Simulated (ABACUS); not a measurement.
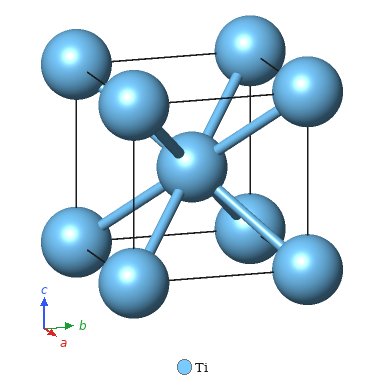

System: Ti, space group Im-3m (No. 229). The picture shows the conventional cell.

Input file:
```
INPUT_PARAMETERS
suffix              Ti
calculation         scf
basis_type          pw
pseudo_dir          ./
symmetry            1
dft_functional      pbe
ecutwfc             84
pseudo_rcut         10
nspin               1
nbands              10
ks_solver           dav
smearing_method     fd
smearing_sigma      0.00367493
scf_thr             1e-08
scf_nmax            100
mixing_type         broyden
mixing_beta         0.7
cal_force           1
cal_stress          1
kpar                4
```

Launched with:
```bash
OMP_NUM_THREADS=1 mpirun -np 4 abacus > log
```

Method: DFT in plane waves or numerical atomic orbitals with pseudopotentials, no spin polarisation; energies at scaled volumes of the given cell, shape and fractions fixed, counted from the fit's minimum, third-order Birch-Murnaghan fit (ABACUS 3.10.1). Level: PBE.

- k mesh: 9×9×9
- occupations: Fermi–Dirac
- smearing width: 0.05 eV
- potentials: PseudoDojo NC SR 0.5 PBE standard
- wave cutoff: 1143 eV
- density cutoff: 4572 eV
- program settings: basis pw

Predict the energy against volume. The volume takes the values 16.62, 17.32, 18.03, 18.74 Å³/atom.

A third-order Birch–Murnaghan fit gives V0 = 17.29 Å³/atom, B0 = 107 GPa and B′ = 3.6. The energy is 9.27 meV/atom at volume 16.62 Å³/atom and 35.61 meV/atom at 18.74 Å³/atom; the lowest computed point is at volume 17.32 Å³/atom (0.02 meV/atom).

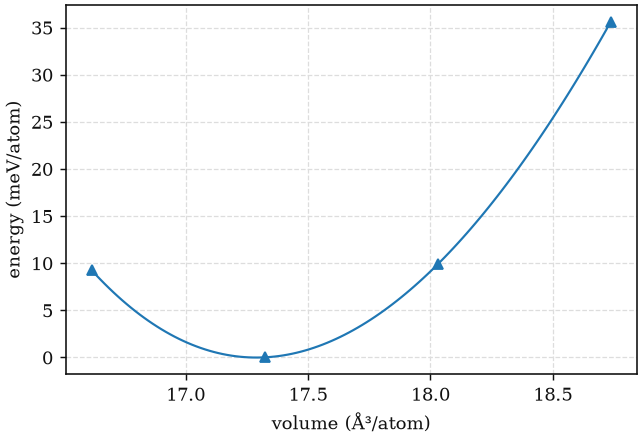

Run times: 5 timed runs behind this (PBE equation of state) needed 1.7 to 6.7 s of wall time each (median 1.7 s), on 4 MPI ranks of AMD EPYC 9R14 (Zen 4). The hosts were shared with other jobs, which can slow a run.
